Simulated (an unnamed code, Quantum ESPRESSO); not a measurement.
# Li2O (Fm-3m): the LO frequency by hand

Wanted: the LO mode of Li2O (Fm-3m) from the TO mode and the field response.

Program: Quantum ESPRESSO 7.5. Level of theory: DFT LDA, scalar-relativistic, plane waves, GBRV ultrasoft pseudopotentials. Results are calculated unless marked as measured.

## (1) The relaxed structure

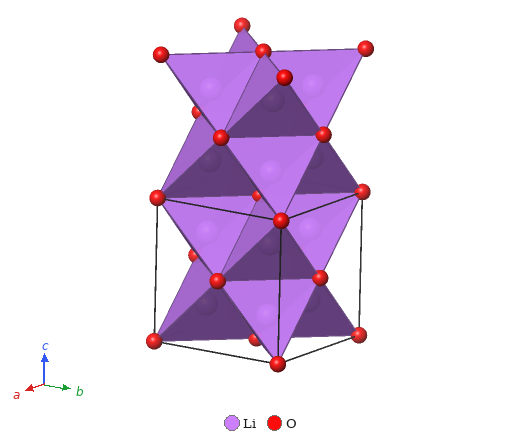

The starting structure, seen from a free direction (lithium purple, oxygen red). 1×1×2 cells are drawn. This picture shows the conventional cell, with its axes. Some periodic images of atoms are drawn too.

Coordinates:

```xyz
3
Lattice="1.5900 0.9180 2.5965 -1.5900 0.9180 2.5965 0.0000 -1.8360 2.5965" Properties=species:S:1:pos:R:3 pbc="T T T"
Li    0.0000    0.0000    1.9474
Li    0.0000    0.0000    5.8421
O     0.0000    0.0000    0.0000
```

This is the cell after its relaxation at this level of theory, not the database cell from which that began.

## (2) What the response run gave

A linear-response run on the relaxed cell, with the response to an electric field; only its zone-centre results are used. Cutoff 45 Ry, k mesh 12×12×12.

The program printed:

```text
[banners, grids, parts of the stress and lines that vanish by symmetry left out]
Program PHONON v.7.5
     Reading xml data from directory:

[...]
Exchange-correlation= PZ
                           (   1   1   0   0   0   0   0)
[...]
kinetic-energy cut-off    =      45.0000  Ry
     charge density cut-off    =     270.0000  Ry
     convergence threshold     =      1.0E-18
[...]
Exchange-correlation= PZ
                           (   1   1   0   0   0   0   0)
[...]
q = (   0.0000000   0.0000000   0.0000000 )
     13 Sym.Ops. (with q -> -q+G )
     G cutoff =  246.9816  (  11575 G-vectors)     FFT grid: ( 32, 32, 32)
     G cutoff =  164.6544  (   6231 G-vectors)  smooth grid: ( 25, 25, 25)
     number of k points=   189
[...]
Mode symmetry, D_3d (-3m)  point group:
[...]
Dielectric constant
[...]
End of electric fields calculation
          Dielectric constant in cartesian axis
          (       2.910497494       0.000000000       0.000000000 )
          (      -0.000000000       2.910497493      -0.000000000 )
          (      -0.000000000      -0.000000000       2.910497603 )
          Effective charges (d Force / dE) in cartesian axis without acoustic sum rule applied (asr)
           atom    1  Li    Mean Z*:        0.88261
      Ex  (        0.88261       -0.00000       -0.00000 )
      Ey  (       -0.00000        0.88261        0.00000 )
      Ez  (        0.00000        0.00000        0.88261 )
           atom    2  Li    Mean Z*:        0.88261
      Ex  (        0.88261        0.00000        0.00000 )
      Ey  (        0.00000        0.88261        0.00000 )
      Ez  (        0.00000        0.00000        0.88261 )
           atom    3  O     Mean Z*:       -1.77803
      Ex  (       -1.77803       -0.00000       -0.00000 )
      Ey  (       -0.00000       -1.77803        0.00000 )
      Ez  (       -0.00000        0.00000       -1.77803 )
          Effective charges Sum: Mean:       -0.01281
[...]
Effective charges (d Force / dE) in cartesian axis with asr applied:
           atom    1  Li    Mean Z*:        0.88688
[...]
atom    2  Li    Mean Z*:        0.88688
[...]
atom    3  O     Mean Z*:       -1.77376
[...]
Representation #   1 mode #   1
[...]
End of self-consistent calculation
     Convergence has been achieved
     Representation #   2 modes #   2   3
[...]
End of self-consistent calculation
     Convergence has been achieved
     Representation #   3 mode #   4
[...]
End of self-consistent calculation
     Convergence has been achieved
     Representation #   4 mode #   5
[...]
End of self-consistent calculation
     Convergence has been achieved
     Representation #   5 modes #   6   7
[...]
End of self-consistent calculation
     Convergence has been achieved
     Representation #   6 modes #   8   9
[...]
End of self-consistent calculation
     Convergence has been achieved
[...]
Dielectric constant in cartesian axis
          (       2.910497494       0.000000000       0.000000000 )
          (      -0.000000000       2.910497493      -0.000000000 )
          (      -0.000000000      -0.000000000       2.910497603 )
          Effective charges (d Force / dE) in cartesian axis without acoustic sum rule applied (asr)
           atom    1  Li    Mean Z*:        0.88261
      Ex  (        0.88261       -0.00000       -0.00000 )
      Ey  (       -0.00000        0.88261        0.00000 )
      Ez  (        0.00000        0.00000        0.88261 )
           atom    2  Li    Mean Z*:        0.88261
      Ex  (        0.88261        0.00000        0.00000 )
      Ey  (        0.00000        0.88261        0.00000 )
      Ez  (        0.00000        0.00000        0.88261 )
           atom    3  O     Mean Z*:       -1.77803
      Ex  (       -1.77803       -0.00000       -0.00000 )
      Ey  (       -0.00000       -1.77803        0.00000 )
      Ez  (       -0.00000        0.00000       -1.77803 )
          Effective charges Sum: Mean:       -0.01281
[...]
Effective charges (d Force / dE) in cartesian axis with asr applied:
           atom    1  Li    Mean Z*:        0.88688
[...]
atom    2  Li    Mean Z*:        0.88688
[...]
atom    3  O     Mean Z*:       -1.77376
[...]
q = (    0.000000000   0.000000000   0.000000000 )
[...]
freq (    1) =       0.323267 [THz] =      10.783018 [cm-1]
     freq (    2) =       0.331254 [THz] =      11.049438 [cm-1]
     freq (    3) =       0.331254 [THz] =      11.049438 [cm-1]
     freq (    4) =      14.443776 [THz] =     481.792501 [cm-1]
     freq (    5) =      14.443993 [THz] =     481.799751 [cm-1]
     freq (    6) =      14.443993 [THz] =     481.799751 [cm-1]
     freq (    7) =      16.869737 [THz] =     562.713872 [cm-1]
     freq (    8) =      16.869801 [THz] =     562.715997 [cm-1]
     freq (    9) =      16.869801 [THz] =     562.715997 [cm-1]
[...]
Mode symmetry, D_3d (-3m)  point group:
     freq (   1-   1) =         10.8  [cm-1]   --> A_2u L_2'       I
     freq (   2-   3) =         11.0  [cm-1]   --> E_u  L_3'       I
     freq (   4-   4) =        481.8  [cm-1]   --> A_2u L_2'       I
     freq (   5-   6) =        481.8  [cm-1]   --> E_u  L_3'       I
     freq (   7-   7) =        562.7  [cm-1]   --> A_1g L_1        R
     freq (   8-   9) =        562.7  [cm-1]   --> E_g  L_3        R

   JOB DONE.
```

```
                       quantity   value
             cell volume Ω (Å³)  22.739
                 mass of Li (u)   6.940
                  mass of O (u)  15.999
     Born charge of Li, raw (e)   0.883
      Born charge of O, raw (e)  -1.778
                             ε∞   2.910
ω(TO) after the sum rule (cm⁻¹)   481.6
```

## (3) The calculation

The charges must sum to zero over the cell; taking off their mean, -0.004 e, leaves Z* = -1.774 e on O. In the polar mode O moves against the two Li, so the reduced mass is μ = 16.00 × 13.88 / 29.88 = 7.432 u.

A longitudinal wave builds up a field that adds to the restoring force: ω(LO)² = ω(TO)² + 4π Z*² / (μ Ω ε∞), in Hartree atomic units. With μ = 13548 electron masses and Ω = 153.45 bohr³ the second term is 6.5338e-06 Ha², or 314728 cm⁻² (1 Ha = 219474.6 cm⁻¹).

So ω(LO) = √(231967 + 314728) = 739.4 cm⁻¹, and by the Lyddane-Sachs-Teller relation ε₀ = ε∞ (ω(LO)/ω(TO))² = 6.86.

## (4) Check against the program

The analysis program adds the same non-analytic term to the full matrix, here for q along (1 0 0).

The program printed:

```text
[banners, grids, parts of the stress and lines that vanish by symmetry left out]
[banner, memory and clock lines left out]
Program DYNMAT v.7.5

     Reading Dynamical Matrix from file g.dyn
     ...Force constants read
     ...epsilon and Z* read

     Polarizability (A^3 units)
     multiply by 0.610936 for Clausius-Mossotti correction
         3.457131   -0.000000   -0.000000
         0.000000    3.457131   -0.000000
         0.000000   -0.000000    3.457131

     IR activities are in (D/A)^2/amu units

# mode   [cm-1]    [THz]      IR
    1     -0.00   -0.0000    0.0000
    2     -0.00   -0.0000    0.0000
[...]
8    562.35   16.8590    0.0000
    9    739.40   22.1666    9.7666

[end of the log left out, with the tail of the file of modes that dynmat.x writes under the same name]
```

ε₀ comes from the program's run without a direction of q.

```csv
quantity,by hand,program
ω(LO) (cm⁻¹),739.4,739.4
ε₀,6.86,6.86
```

## (5) Outcome

```json
{
  "TO mode": "481.6 cm⁻¹",
  "LO mode": "739.4 cm⁻¹",
  "static dielectric constant": "6.859"
}
```

**Reading.** The LO mode of Li2O (Fm-3m) lies at 739 cm⁻¹, 258 cm⁻¹ above the TO mode; the formula meets the program within 0.1 cm⁻¹, as it must for a cubic crystal with one polar mode. ω(LO)² − ω(TO)² goes with Z*²/ε∞: an error of 5 % in ε∞ would move the LO mode by 10.2 cm⁻¹, and semilocal functionals tend to overestimate ε∞. The acoustic modes of the response miss zero by 11 cm⁻¹, a numerical error that can touch the optical modes as well. These are harmonic values at zero temperature, at the volume of this functional, for the structure held cubic; stability elsewhere in the zone is no part of this calculation.

Wall times in the study that this comes from, which may hold more runs than are used here (LDA, Li2O, 3 atoms, k-mesh 12×12×12, cutoff 45 Ry), on shared hosts:

| program | run | hardware | runs | wall time |
| --- | --- | --- | --- | --- |
| Quantum ESPRESSO's pw.x | SCF | 8 MPI ranks of Arm Neoverse V2 | 1 | 3.2 s |
| Quantum ESPRESSO's ph.x | phonons by linear response | 8 MPI ranks of Arm Neoverse V2 | 1 | 50 s |
| Quantum ESPRESSO's dynmat.x | zone-centre modes, IR and Raman | 1 thread of Arm Neoverse V2 | 2 | 0.45 s each |

Each time is that of one step. Some steps read the files of earlier runs, which need not all be listed here.

[Host names and launcher messages were left out of these logs when they were recorded.]

[Logs are printed without paths, hosts, clocks, repeated set-up lines and the standing remarks that a program may print on its own settings, such as how far it seeks lower states.]

[Hosts, paths, dates, database ids (printed as entryN), source tags and the programs' standing remarks are cut or masked in the printed files.]
